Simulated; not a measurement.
Single-point calculation, with input and output: C$_{2}$H$_{6}$Si

System: C$_{2}$H$_{6}$Si (Si(vinyl)H3), multiplicity 3.
Method: UKS PBE/STO-3G.

Some settings of this run were made unusual or wrong on purpose. The geometry comes from this level: PBE-D4/def2-TZVP.

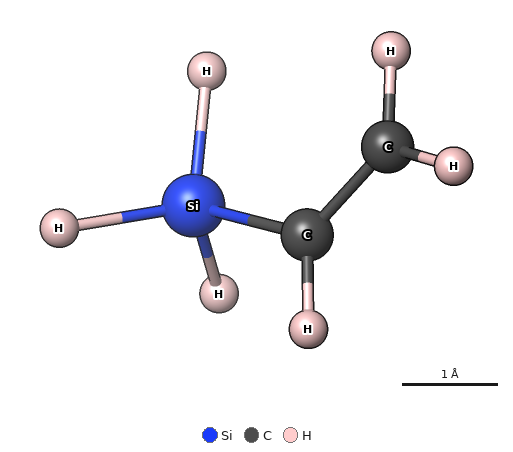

Fig. 1: The input geometry (ball-and-stick view, seen at a tilt).

### The input
```yaml
crystal:
  periodic: [false, false, false]
  atoms:
    - {symbol: Si, position_ang: [-0.219114, 0.280339, -1.244743]}
    - {symbol: C, position_ang: [-0.379040, 0.129828, 0.610268]}
    - {symbol: C, position_ang: [0.534721, -0.470499, 1.385156]}
    - {symbol: H, position_ang: [-1.268303, 0.553573, 1.092719]}
    - {symbol: H, position_ang: [1.442996, -0.913099, 0.966030]}
    - {symbol: H, position_ang: [0.418939, -0.548104, 2.470180]}
    - {symbol: H, position_ang: [1.068406, -0.345106, -1.679356]}
    - {symbol: H, position_ang: [-0.239507, 1.717227, -1.666358]}
    - {symbol: H, position_ang: [-1.359098, -0.404148, -1.933906]}
basis:
  gaussian: {orbitals: STO-3G, final_grid: {core_spheres: 1, valence_spheres: 1, degree: 3}}
magnetization: {spin_polarized: true, initial_magnetization: 2}
hamiltonian: {xc: {name: PBE}}
scf: {omitted_lower_state_checks: [starts]}
```

Run as:
```bash
dft run in.yaml --threads 4 --pin off --events-out ev --progress --plain --max-ram 3916MiB
```

### The program's output
```
Functional definition: PBE
  name "PBE"
  cite "Perdew, Burke & Ernzerhof, Phys. Rev. Lett. 77, 3865 (1996) doi:10.1103/PhysRevLett.77.3865"
  parent pbe
  parameter kappa = 0.804
  parameter beta = 0.06672455060314922
  exchange = pbe_x(kappa = kappa, mu = beta*pi^2/3)
  correlation = pbe_c(beta = beta)
these checks for a lower state are left out or cut short: starts
311 factors; integrals over basis functions are off by at most 3.3e-5 eV
mean field evaluation 1: about -9917.3796 eV, gradient 1.3e1 eV
mean field evaluation 2: about -9917.2065 eV, gradient 1.5e1 eV
mean field evaluation 4: about -9918.7907 eV, gradient 7.1e-1 eV
mean field evaluation 8: about -9895.5770 eV, gradient 1.6e0 eV
mean field -9895.60245185 eV, -363.6566826252 hartree, gradient 8.2e-5 eV, S^2 2.007295; 0 other end points of the search recorded, 0 dependent functions left out
reference -9895.60245351 eV, -363.6566826863 hartree; 17, 15 occupied and 8, 10 virtual orbitals, 311 factors
Total energy: -9895.60245351 eV, -363.6566826863 hartree
Checks for a lower state left out: starts
```

### Outcome

```csv
quantity,value
outcome,converged
total energy,−9895.6025 eV
⟨S²⟩,2.007
SCF solution under orbital rotations,stable
hardware,"4 threads of Arm Neoverse V1, 23 GiB of memory available, shared host"
peak memory,0.12 GiB
```

### What went wrong

The input was spoiled on purpose: grid. The run converged all the same; its numbers are those of the faulty input and shouldn't be used.

The run behind this (9 atoms in its input) took 0.15 s of wall time on 4 threads of Arm Neoverse V1. The machine was shared, so the time is rough. The program was a development build.
